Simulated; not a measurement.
# Single-point calculation, with input and output: CHClS2

CHClS2, computed with RKS wB97M-V/def2-TZVPPD.

The geometry: rigid move from PBE0-D4/def2-TZVP.

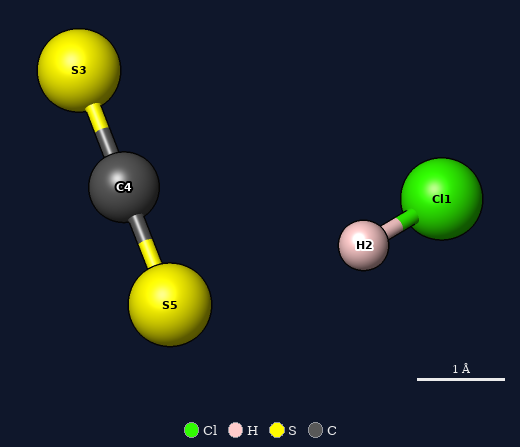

Fig. 1: The structure as given in the input (ball-and-stick view, seen at a tilt; atoms are numbered from 1 in the order of the input).

## Key numbers

```json
{"quantity": "outcome", "value": "converged"}
{"quantity": "total energy", "value": "−35246.1326 eV"}
{"quantity": "SCF solution under orbital rotations", "value": "stable"}
{"quantity": "hardware", "value": "4 threads of Intel Xeon, 31 GiB of memory available, shared host"}
{"quantity": "wall time", "value": "2.5 s (CPU time 9.2 s)"}
{"quantity": "peak memory", "value": "0.54 GiB"}
```

## The input
```yaml
crystal:
  periodic: [false, false, false]
  atoms:
    - {symbol: Cl, position_ang: [0.266250, 0.228402, -2.508730]}
    - {symbol: H, position_ang: [-0.262290, -0.286157, -1.456439]}
    - {symbol: S, position_ang: [1.043079, 1.078369, 1.944501]}
    - {symbol: C, position_ang: [0.000358, 0.024033, 1.518213]}
    - {symbol: S, position_ang: [-1.048081, -1.036222, 1.080731]}
basis:
  gaussian: {orbitals: "def2-TZVPPD.json"}
hamiltonian: {xc: {name: wB97M-V}}
```

Run as:
```bash
dft run in.yaml --threads 4 --pin off --events-out ev --progress --plain --max-ram 9574MiB
```

## What the program printed
```
Functional definition: wB97M-V
  name "wB97M-V"
  cite "Mardirossian & Head-Gordon, J. Chem. Phys. 144, 214110 (2016) doi:10.1063/1.4952647"
  cite "Becke, J. Chem. Phys. 107, 8554 (1997) doi:10.1063/1.475007"
  cite "Vydrov & Van Voorhis, J. Chem. Phys. 133, 244103 (2010) doi:10.1063/1.3521275"
  # Of w^i u^j: cxij and so on, Table III.
  parameter omega = 0.3/bohr
  parameter cx = 0.15
  parameter cx01 = 1.007
  parameter cx10 = 0.259
  parameter css00 = 0.443
  parameter css04 = -1.437
  parameter css10 = -4.535
  parameter css20 = -3.390
  parameter css43 = 4.278
  parameter cos00 = 1.000
  parameter cos10 = 1.358
  parameter cos20 = 2.924
  parameter cos21 = -8.812
  parameter cos60 = -1.390
  parameter cos61 = 9.142
  parameter b = 6.0
  parameter c = 0.01
  gx(w, u) = 1 - cx + cx01*u + cx10*w
  gss(w, u) = css00 + css04*u^4 + css10*w + css20*w^2 + css43*w^4*u^3
  gos(w, u) = cos00 + cos10*w + (cos20 + cos21*u)*w^2 + (cos60 + cos61*u)*w^6
  exchange = spin_sum(e_x_unif_sr(omega)*gx(b97_w, b97_u_x)) + cx*exact_x_sr(omega) + exact_x_lr(omega)
  correlation = spin_sum(e_c_pw_mod_same_spin*gss(b97_w, b97_u_same))
      + integral(e_c_pw_mod_opposite_spin*gos(b97_w_opposite, b97_u_opposite)) + vv10(b, c)
1196 factors; their error is unknown
249 factors; integrals over basis functions are off by at most 4.6e-5 eV
mean field evaluation 1: about -35245.5225 eV, gradient 1.4e1 eV
mean field evaluation 2: about -35245.9305 eV, gradient 8.8e0 eV
mean field evaluation 4: about -35246.0808 eV, gradient 1.4e0 eV
mean field evaluation 8: about -35246.1325 eV, gradient 1.7e-1 eV
mean field evaluation 16: about -35246.1325 eV, gradient 7.5e-5 eV
mean field -35246.13254199 eV, -1295.2714802316 hartree, gradient 7.5e-5 eV, S^2 0.000000; 0 other end points of the search recorded, 0 dependent functions left out
reference -35246.13263230 eV, -1295.2714835503 hartree; 28, 28 occupied and 179, 179 virtual orbitals, 1196 factors
Total energy: -35246.13263230 eV, -1295.2714835503 hartree
```
